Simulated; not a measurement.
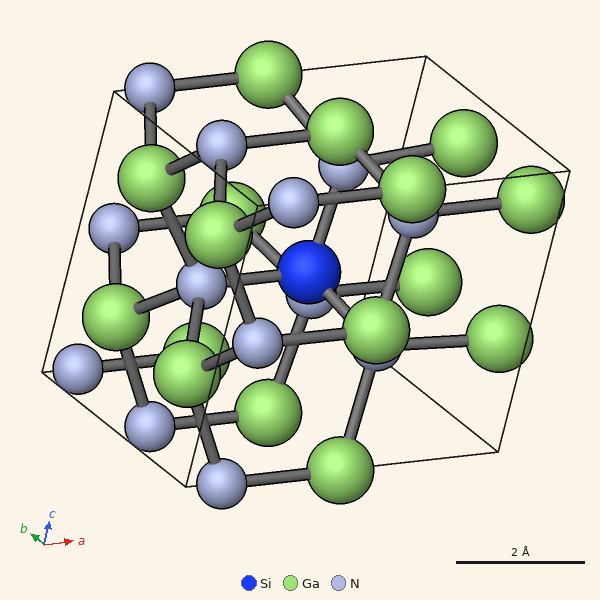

The figure gives a ball-and-stick picture of the atoms, viewed slightly off an axis. The box is the supercell; atoms on or close to its faces, edges and corners are drawn wherever they repeat. The host is GaN, in a cell of 16 sites, and the cell is neutral.

Spot the defect.

Answer. Silicon on a gallium site (a substitutional impurity). It is bonded to four N in a tetrahedral arrangement at about 1.8 Å.

The calculation used DFT PBE, scalar-relativistic, plane waves, PAW, with a cutoff energy of 420 eV, k-point mesh 3×3×3, Gaussian smearing of 0.01 eV, collinear spins.

Does a spin moment come with the defect?

Answer. Yes, a net moment of 0.3 μB per cell in this solution, though bands are partly filled on the k-mesh, so it needn't be a moment of the defect.

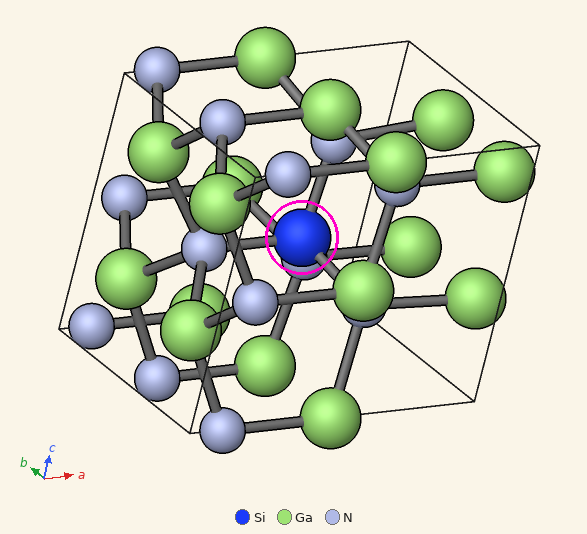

The same cell with a ring at the defect's site.

The atoms were relaxed in the host's cell with DFT PBE, scalar-relativistic, plane waves, PAW.

Time and hardware: the PBE relaxation behind this (16 atoms in its input) took 3.5 min of wall time on 4 threads of AMD EPYC (Zen 3), with a peak memory of 0.89 GiB. The machine was shared, so the time is rough. The program was a development build.
